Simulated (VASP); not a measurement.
## ZnSe (Stilleite) with rev-vdW-DF2: from relaxation to properties

Wanted: the relaxed cell of ZnSe (Stilleite) and its properties. The steps: full relaxation (rev-vdW-DF2), second relaxation, density, ELF and potential (rev-vdW-DF2), bands along the symmetry lines (rev-vdW-DF2), total and projected DOS (rev-vdW-DF2), independent-particle dielectric function (rev-vdW-DF2), bands along the symmetry lines (rev-vdW-DF2 + SOC), band structure (HSE06), band structure (TB-mBJ) and a single point (rev-vdW-DF2), changed input. The start is a cell from a database of measured crystal structures.

Calculated with VASP 6.6.1; rev-vdW-DF2; plane waves and PAW (Zn, Se), in the first sound run; inputs show where later runs differ.

## (1) The starting structure

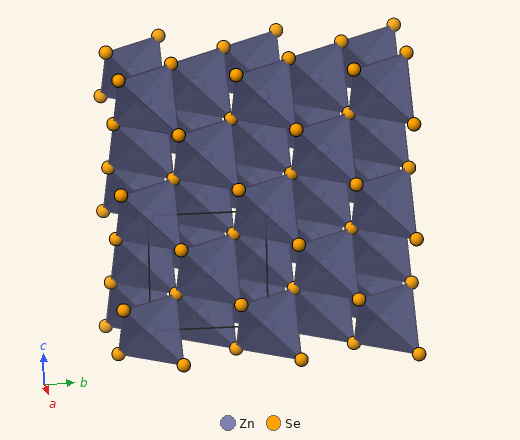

Start, viewed slightly off an axis; zinc blue, selenium orange. 1×2×2 cells are drawn. This picture shows the conventional cell, with its axes. Some periodic images of atoms are drawn too.

Coordinates:

```xyz
2
Lattice="0.0000 2.8338 2.8338 2.8338 0.0000 2.8338 2.8338 2.8338 0.0000" Properties=species:S:1:pos:R:3 pbc="T T T"
Zn    0.0000    0.0000    0.0000
Se    1.4169    1.4169    1.4169
```

## (2) Full relaxation (rev-vdW-DF2)

Properties are meant for the cell that this level of theory prefers, so cell and atoms are relaxed first (ISIF = 3) until forces and stress are small; EDIFFG sets the threshold. rev-vdW-DF2 revises the exchange of vdW-DF2 for solids. LUSE_VDW switches on a nonlocal correlation term for dispersion.

Contents of INCAR:

```
SYSTEM = ZnSe
PREC = Accurate
ENCUT = 400
EDIFF = 1E-06
NELM = 100
ISMEAR = 0
SIGMA = 0.05
LREAL = .FALSE.
ALGO = Normal
GGA = MK
AGGAC = 0
LUSE_VDW = .TRUE.
PARAM1 = 0.1234
PARAM2 = 0.711357
ZAB_VDW = -1.8867
LASPH = .TRUE.
NBANDS = 15
LORBIT = 11
LWAVE = .FALSE.
LCHARG = .FALSE.
KPAR = 2
IBRION = 2
NSW = 60
ISIF = 3
EDIFFG = -0.01
```

Contents of POSCAR:

```
ZnSe
1.0
    0.0000000000      2.8338000000      2.8338000000
    2.8338000000      0.0000000000      2.8338000000
    2.8338000000      2.8338000000      0.0000000000
Zn Se
1 1
Direct
    0.0000000000      0.0000000000      0.0000000000
    0.2500000000      0.2500000000      0.2500000000
```

Contents of KPOINTS:

```
Automatic mesh
0
Gamma
8 8 8
0 0 0
```

The projector-augmented-wave data sets are Zn and Se (PBE family, release 64).

Launch:

```bash
> mpirun -np 2 vasp_std
```

The program printed:

```text
[banner, memory and clock lines left out]
running    2 mpi-ranks, on    1 nodes
 distrk:  each k-point on    1 cores,    2 groups
 distr:  one band on    1 cores,    1 groups

 POSCAR found type information on POSCAR ZnSe
 POSCAR found :  2 types and       2 ions
|                                                                             |
|               ----> ADVICE to this user running VASP <----                  |
|                                                                             |
|     You have switched on vdW-DFT.                                           |
|     This routine was written and supplied by Jiri Klimes. We recommend      |
|     that you carefully read and cite the following publications:            |
|       J. Klimes, D.R. Bowler, A. Michelides                                 |
|          J. Phys.: Cond Matt. 22 022201 (2010)                              |
|       J. Klimes, D.R. Bowler, A. Michelides                                 |
|          Phys. Rev. B. 83, 195131 (2011)                                    |
|     and references therein.                                                 |
|                                                                             |

|                                                                             |
|               ----> ADVICE to this user running VASP <----                  |
|                                                                             |
|     You enforced a specific xc type in the INCAR file but a different       |
|     [... a line on the potential file left out ...]
|     I HOPE YOU KNOW WHAT YOU ARE DOING!                                     |
|                                                                             |

 LDA part: xc-table for (Slater+PW92), standard interpolation
 POSCAR, INCAR and KPOINTS ok, starting setup
 FFT: planning ... GRIDC
 FFT: planning ... GRID_SOFT
 FFT: planning ... GRID
 WAVECAR not read
 entering main loop
       N       E                     dE             d eps       ncg     rms          rms(c)
DAV:   1     0.809395727475E+02    0.80940E+02   -0.77438E+03   870   0.114E+03
DAV:   2     0.232866358179E+01   -0.78611E+02   -0.74801E+02  1003   0.229E+02
DAV:   3    -0.213248459141E+01   -0.44611E+01   -0.44450E+01  1024   0.568E+01
DAV:   4    -0.216619729899E+01   -0.33713E-01   -0.33709E-01  1045   0.539E+00
DAV:   5    -0.216636672889E+01   -0.16943E-03   -0.16943E-03  1101   0.340E-01    0.460E+00
DAV:   6    -0.189408933858E+01    0.27228E+00   -0.57149E-01  1272   0.247E+01    0.350E+00
DAV:   7    -0.187588444170E+01    0.18205E-01   -0.15371E-01   975   0.367E+00    0.149E+00
DAV:   8    -0.187507981816E+01    0.80462E-03   -0.37945E-03  1196   0.645E-01    0.450E-01
DAV:   9    -0.187501232858E+01    0.67490E-04   -0.87049E-04   975   0.249E-01    0.634E-02
DAV:  10    -0.187504933062E+01   -0.37002E-04   -0.10317E-04  1073   0.789E-02    0.192E-02
DAV:  11    -0.187504563596E+01    0.36947E-05   -0.18125E-05   975   0.338E-02    0.328E-03
DAV:  12    -0.187504592308E+01   -0.28712E-06   -0.17348E-06  1031   0.844E-03
   1 F= -.18750459E+01 E0= -.18750459E+01  d E =-.187505E+01
 curvature:   0.00 expect dE= 0.000E+00 dE for cont linesearch  0.000E+00
 trial: gam= 0.00000 g(F)=  0.470E-47 g(S)=  0.406E-02 ort = 0.000E+00 (trialstep = 0.100E+01)
 search vector abs. value=  0.406E-02
 bond charge predicted
       N       E                     dE             d eps       ncg     rms          rms(c)
DAV:   1    -0.193135638859E+01   -0.56311E-01   -0.65351E-01  1066   0.160E+01    0.164E+00
DAV:   2    -0.188396762146E+01    0.47389E-01   -0.14221E-01  1087   0.907E+00    0.607E-01
DAV:   3    -0.187809298125E+01    0.58746E-02   -0.53089E-03   926   0.536E-01    0.293E-01
DAV:   4    -0.187668344270E+01    0.14095E-02   -0.69333E-04  1024   0.275E-01    0.108E-01
DAV:   5    -0.187650439634E+01    0.17905E-03   -0.17814E-04  1227   0.221E-01    0.128E-02
DAV:   6    -0.187650778550E+01   -0.33892E-05   -0.55925E-05   926   0.951E-02    0.106E-02
DAV:   7    -0.187650904617E+01   -0.12607E-05   -0.55157E-06   814   0.551E-02    0.523E-03
DAV:   8    -0.187650863771E+01    0.40845E-06   -0.17099E-06   558   0.292E-02
   2 F= -.18765086E+01 E0= -.18765086E+01  d E =-.146271E-02
 trial-energy change:   -0.001463  1 .order   -0.001474   -0.004060    0.001113
 step:   0.7827(harm=  0.7849)  dis= 0.00000  next Energy=    -1.876630 (dE=-0.158E-02)
 bond charge predicted
       N       E                     dE             d eps       ncg     rms          rms(c)
DAV:   1    -0.187925029991E+01   -0.27413E-02   -0.30611E-02  1087   0.338E+00    0.361E-01
DAV:   2    -0.187697929496E+01    0.22710E-02   -0.72483E-03  1066   0.223E+00    0.130E-01
DAV:   3    -0.187670816151E+01    0.27113E-03   -0.25395E-04   961   0.147E-01    0.626E-02
DAV:   4    -0.187664084719E+01    0.67314E-04   -0.39682E-05  1052   0.804E-02    0.247E-02
DAV:   5    -0.187663177029E+01    0.90769E-05   -0.96855E-06  1242   0.508E-02    0.216E-03
DAV:   6    -0.187663183029E+01   -0.59994E-07   -0.22085E-06   695   0.173E-02
   3 F= -.18766318E+01 E0= -.18766318E+01  d E =-.158591E-02
 curvature:  -0.39 expect dE=-0.131E-05 dE for cont linesearch -0.131E-05
 trial: gam= 0.00000 g(F)=  0.294E-45 g(S)=  0.334E-05 ort =-0.117E-03 (trialstep = 0.957E+00)
 search vector abs. value=  0.335E-05
 reached required accuracy - stopping structural energy minimisation
```

The job ended after 76 s (2 MPI ranks of AMD EPYC 7R43, shared host; peak memory 0.56 GiB; 2.5 min of CPU time).

The logs omit lines about the potential files and the build; timing stands in the text.

OUTCAR, selected parts (step 2):

```text
ion  position               nearest neighbor table
   1  0.000  0.000  0.000-   2 2.45   2 2.45   2 2.45   2 2.45
   2  0.250  0.250  0.250-   1 2.45   1 2.45   1 2.45   1 2.45

  LATTYP: Found a face centered cubic cell.
 ALAT       =     5.6676000000

 Subroutine GETGRP returns: Found 24 space group operations
 (whereof 24 operations were pure point group operations)

The static configuration has the point symmetry T_d .

 Found     29 irreducible k-points:

   k-points           NKPTS =     29   k-points in BZ     NKDIM =     29   number of bands    NBANDS=     15

   dimension x,y,z NGX =    28 NGY =   28 NGZ =   28
   dimension x,y,z NGXF=    56 NGYF=   56 NGZF=   56

   ENCUT  =  400.0 eV  29.40 Ry    5.42 a.u.   6.54  6.54  6.54*2*pi/ulx,y,z

   NELECT =      18.0000    total number of electrons

 k-points in reciprocal lattice and weights: Automatic mesh
   0.00000000  0.00000000  0.00000000       0.002
   0.12500000  0.00000000  0.00000000       0.016
   0.25000000  0.00000000  0.00000000       0.016
   0.37500000  0.00000000  0.00000000       0.016
   0.50000000  0.00000000  0.00000000       0.008
   0.12500000  0.12500000  0.00000000       0.012
   0.25000000  0.12500000  0.00000000       0.047
   0.37500000  0.12500000  0.00000000       0.047
   0.50000000  0.12500000  0.00000000       0.047
[...]
-0.37500000  0.50000000  0.12500000       0.023
  -0.25000000  0.50000000  0.25000000       0.012

 average (electrostatic) potential at core
       1 -37.1128       2 -56.1285

 E-fermi :   1.6701

 k-point     1 :       0.0000    0.0000    0.0000
  band No.  band energies     occupation
    ...
      5      -4.8291      2.00000
      6      -4.8291      2.00000
      7       1.3999      2.00000
      8       1.3999      2.00000
      9       1.3999      2.00000
     10       2.5089      0.00000
     11       7.1741      0.00000
     12       7.1741      0.00000
     13       7.1742      0.00000
     14      11.1312      0.00000
    ...

 k-point     2 :       0.1250    0.0000    0.0000
  band No.  band energies     occupation
    ...
      5      -4.8302      2.00000
      6      -4.8302      2.00000
      7       0.0579      2.00000
      8       1.2516      2.00000
      9       1.2516      2.00000
     10       3.5295      0.00000
     11       7.0897      0.00000
     12       7.4223      0.00000
     13       7.4224      0.00000
     14      12.0078      0.00000
    ...

 k-point     3 :       0.2500    0.0000    0.0000
  band No.  band energies     occupation
    ...
      5      -4.8286      2.00000
      6      -4.8286      2.00000
      7      -1.6481      2.00000
      8       0.9344      2.00000
      9       0.9344      2.00000
     10       4.0200      0.00000
     11       7.7924      0.00000
     12       7.7925      0.00000
     13       7.8534      0.00000
     14      11.8073      0.00000
    ...

Total vdW correction in eV:      3.3263354

  Total       -0.0067989     -0.0067989     -0.0067989     -0.0000000     -0.0000000      0.0000000
  in kB       -0.2361536     -0.2361536     -0.2361536     -0.0000000     -0.0000000      0.0000000
  external PRESSURE =      -0.2361536 kB  Pullay stress =       0.0000000 kB

  energy-cutoff  :      400.00
  volume of cell :       46.13
      direct lattice vectors                 reciprocal lattice vectors
     0.000000000  2.846473514  2.846473514    -0.175655947  0.175655947  0.175655947
     2.846473514  0.000000000  2.846473514     0.175655947 -0.175655947  0.175655947
     2.846473514  2.846473514  0.000000000     0.175655947  0.175655947 -0.175655947

 POSITION                                       TOTAL-FORCE (eV/Angst)
 -----------------------------------------------------------------------------------
      0.00000      0.00000      0.00000        -0.000000     -0.000000     -0.000000
      1.42324      1.42324      1.42324         0.000000      0.000000      0.000000
 -----------------------------------------------------------------------------------
    total drift:                               -0.000000     -0.000000      0.000000

  FREE ENERGIE OF THE ION-ELECTRON SYSTEM (eV)
  ---------------------------------------------------
  free  energy   TOTEN  =        -1.8766318303 eV

  energy  without entropy=       -1.8766318303  energy(sigma->0) =       -1.87663183

Total vdW correction in eV:      3.3263300

 reached required accuracy - stopping structural energy minimisation

 total charge
# of ion       s       p       d       tot
------------------------------------------
    1        0.539   0.438   9.787  10.764
    2        1.443   2.411   0.029   3.884
--------------------------------------------------
tot          1.982   2.850   9.816  14.648

[... 3 further parts left out ...]
```

CONTCAR:

```
ZnSe
   1.00000000000000
     0.0000000000000000    2.8464735136986965    2.8464735136986965
     2.8464735136986965    0.0000000000000000    2.8464735136986965
     2.8464735136986965    2.8464735136986965    0.0000000000000000
  Zn              Se
     1     1
Direct
     0.0000000000000000    0.0000000000000000    0.0000000000000000
     0.2500000000000000    0.2500000000000000    0.2500000000000000
```

The gap is read on the k-mesh alone, so it is an upper bound where the band edges lie off the mesh. The PAW data sets were made with PBE, which is usual practice but a small mismatch for other functionals. The run keeps the 24 symmetry operations of its start, so it cannot find a distortion of lower symmetry.

Step by step:

| step | energy less that of the first step (eV) | largest force (eV/Å) | pressure (GPa) | volume (Å³) |
| --- | --- | --- | --- | --- |
| 1 | 0.0000 | 0.0000 | 0.83 | 45.51 |
| 2 | -0.0015 | 0.0000 | -0.22 | 46.30 |
| 3 | -0.0016 | 0.0000 | -0.02 | 46.13 |

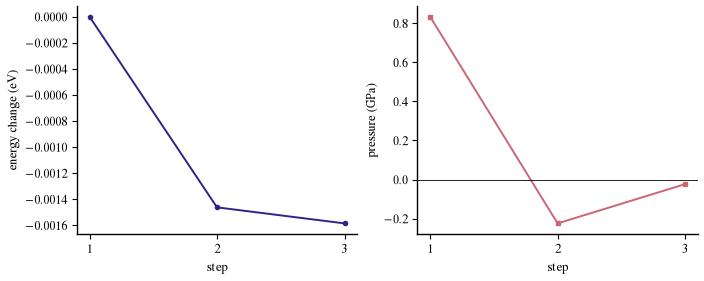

Energy and pressure along the relaxation.

| conventional cell, symmetrised | before | after | change |
| --- | --- | --- | --- |
| a (Å) | 5.668 | 5.693 | +0.4 % |
| b (Å) | 5.668 | 5.693 | +0.4 % |
| c (Å) | 5.668 | 5.693 | +0.4 % |
| volume (Å³/atom) | 22.76 | 23.06 | +1.3 % |

Final coordinates:

```xyz
2
Lattice="0.0000 2.8465 2.8465 2.8465 0.0000 2.8465 2.8465 2.8465 0.0000" Properties=species:S:1:pos:R:3 pbc="T T T"
Zn    0.0000    0.0000    0.0000
Se    1.4232    1.4232    1.4232
```

This step gave:

- electrons: 18
- bands: 15
- irreducible k-points: 29
- symmetry operations: 24
- free energy (TOTEN): -1.877 eV
- Fermi energy: 1.670 eV
- pressure: -0.02362 GPa
- metallic: no
- valence top at k: 0, 0, 0
- conduction bottom at k: 0, 0, 0
- least direct gap at k: 0, 0, 0
- SCF cycles over all ionic steps: 26
- gap on the k-mesh: 1.109 eV
- least direct gap on the k-mesh: 1.109 eV

It ends with forces that vanish by symmetry and a pressure of -0.02 GPa. The volume lies +1.3 % from that of the database's start.

## (3) Second relaxation

The basis stayed that of the start cell while the cell moved. A rerun from the cell reached resets it; the error of the finite cutoff stays.

INCAR is that of step 2.

Contents of POSCAR:

```
ZnSe
1.0
    0.0000000000      2.8464735137      2.8464735137
    2.8464735137      0.0000000000      2.8464735137
    2.8464735137      2.8464735137      0.0000000000
Zn Se
1 1
Direct
    0.0000000000      0.0000000000      0.0000000000
    0.2500000000      0.2500000000      0.2500000000
```

KPOINTS is that of step 2.

Launch:

```bash
> mpirun -np 2 vasp_std
```

The program printed:

```text
[banner, memory and clock lines left out]
running    2 mpi-ranks, on    1 nodes
 distrk:  each k-point on    1 cores,    2 groups
 distr:  one band on    1 cores,    1 groups

 POSCAR found type information on POSCAR ZnSe
 POSCAR found :  2 types and       2 ions
 [... a notice as in an earlier step ...]

 [... a notice as in an earlier step ...]

 LDA part: xc-table for (Slater+PW92), standard interpolation
 POSCAR, INCAR and KPOINTS ok, starting setup
 FFT: planning ... GRIDC
 FFT: planning ... GRID_SOFT
 FFT: planning ... GRID
 WAVECAR not read
 entering main loop
       N       E                     dE             d eps       ncg     rms          rms(c)
DAV:   1     0.811060222186E+02    0.81106E+02   -0.76050E+03   870   0.112E+03
DAV:   2     0.271207378242E+01   -0.78394E+02   -0.74428E+02   954   0.231E+02
DAV:   3    -0.213180580732E+01   -0.48439E+01   -0.48260E+01  1045   0.588E+01
DAV:   4    -0.216842746862E+01   -0.36622E-01   -0.36618E-01  1010   0.570E+00
DAV:   5    -0.216860895207E+01   -0.18148E-03   -0.18148E-03  1122   0.355E-01    0.449E+00
DAV:   6    -0.189611790647E+01    0.27249E+00   -0.57235E-01  1286   0.244E+01    0.342E+00
DAV:   7    -0.187837121748E+01    0.17747E-01   -0.15129E-01   975   0.363E+00    0.146E+00
DAV:   8    -0.187762480499E+01    0.74641E-03   -0.37375E-03  1152   0.624E-01    0.443E-01
DAV:   9    -0.187757239874E+01    0.52406E-04   -0.86080E-04   989   0.247E-01    0.638E-02
DAV:  10    -0.187760835517E+01   -0.35956E-04   -0.93837E-05  1059   0.767E-02    0.178E-02
DAV:  11    -0.187760607385E+01    0.22813E-05   -0.15548E-05   940   0.314E-02    0.323E-03
DAV:  12    -0.187760637018E+01   -0.29632E-06   -0.15372E-06   980   0.767E-03
   1 F= -.18776064E+01 E0= -.18776064E+01  d E =-.187761E+01
 curvature:   0.00 expect dE= 0.000E+00 dE for cont linesearch  0.000E+00
 trial: gam= 0.00000 g(F)=  0.185E-45 g(S)=  0.217E-07 ort = 0.000E+00 (trialstep = 0.100E+01)
 search vector abs. value=  0.218E-07
 reached required accuracy - stopping structural energy minimisation
```

It took 30 s on 2 MPI ranks; peak memory 0.56 GiB; 58 s of CPU time.

Parts of OUTCAR (step 3):

```text
  LATTYP: Found a face centered cubic cell.
 ALAT       =     5.6929470274

The static configuration has the point symmetry T_d .

 Found     29 irreducible k-points:

   ENCUT  =  400.0 eV  29.40 Ry    5.42 a.u.   6.56  6.56  6.56*2*pi/ulx,y,z

   NELECT =      18.0000    total number of electrons

 E-fermi :   1.6702

 k-point     1 :       0.0000    0.0000    0.0000
  band No.  band energies     occupation
    ...
      5      -4.8302      2.00000
      6      -4.8302      2.00000
      7       1.4000      2.00000
      8       1.4000      2.00000
      9       1.4000      2.00000
     10       2.5088      0.00000
     11       7.1741      0.00000
     12       7.1741      0.00000
     13       7.1742      0.00000
     14      11.1308      0.00000
    ...

 k-point     2 :       0.1250    0.0000    0.0000
  band No.  band energies     occupation
    ...
      5      -4.8314      2.00000
      6      -4.8314      2.00000
      7       0.0579      2.00000
      8       1.2516      2.00000
      9       1.2516      2.00000
     10       3.5295      0.00000
     11       7.0897      0.00000
     12       7.4223      0.00000
     13       7.4224      0.00000
     14      12.0076      0.00000
    ...

Total vdW correction in eV:      3.3263373

  Total       -0.0005476     -0.0005476     -0.0005476     -0.0000000      0.0000000      0.0000000
  in kB       -0.0190211     -0.0190211     -0.0190211     -0.0000000      0.0000000      0.0000000
  external PRESSURE =      -0.0190211 kB  Pullay stress =       0.0000000 kB

 POSITION                                       TOTAL-FORCE (eV/Angst)
 -----------------------------------------------------------------------------------
      0.00000      0.00000      0.00000         0.000000      0.000000      0.000000
      1.42324      1.42324      1.42324        -0.000000     -0.000000     -0.000000
 -----------------------------------------------------------------------------------
    total drift:                                0.000000      0.000000      0.000000

  FREE ENERGIE OF THE ION-ELECTRON SYSTEM (eV)
  ---------------------------------------------------
  free  energy   TOTEN  =        -1.8776063702 eV

  energy  without entropy=       -1.8776063702  energy(sigma->0) =       -1.87760637

Total vdW correction in eV:      3.3263584

 total charge
# of ion       s       p       d       tot
------------------------------------------
    1        0.539   0.439   9.787  10.764
    2        1.443   2.411   0.029   3.884
--------------------------------------------------
tot          1.982   2.850   9.816  14.648

[... 6 parts as in an earlier step ...]

[... 6 further parts left out ...]
```

CONTCAR:

```
ZnSe
   1.00000000000000
     0.0000000000000000    2.8464735136999999    2.8464735136999999
     2.8464735136999999    0.0000000000000000    2.8464735136999999
     2.8464735136999999    2.8464735136999999    0.0000000000000000
  Zn              Se
     1     1
Direct
     0.0000000000000000    0.0000000000000000    0.0000000000000000
     0.2500000000000000    0.2500000000000000    0.2500000000000000
```

Little changed from the start: no atom moved by 0.005 Å and no cell edge by 0.1 %.

Numbers from this step:

| Property | Result |
| --- | --- |
| free energy (TOTEN) | -1.878 eV |
| pressure | -0.001902 GPa |
| SCF cycles over all ionic steps | 12 |

It ends with forces that vanish by symmetry and a pressure of 0.00 GPa. The volume moved by under 0.01 %: the run met its threshold at the first step.

(Part 1 of 5 ends here.)

[Lines on the potential files, build, host, timing and source positions are cut from VASP's logs without a mark.]

[Logs are printed without paths, hosts, clocks, repeated set-up lines and the standing remarks that a program may print on its own settings, such as how far it seeks lower states.]

[Hosts, paths, dates, database ids (printed as entryN), source tags and the programs' standing remarks are cut or masked in the printed files.]

[A measured line is paired with the nearest computed mode of its activity, which favours agreement.]

[In band tables of VASP the shares of atoms and orbitals are scaled to a sum of 1 inside the atoms' spheres.]
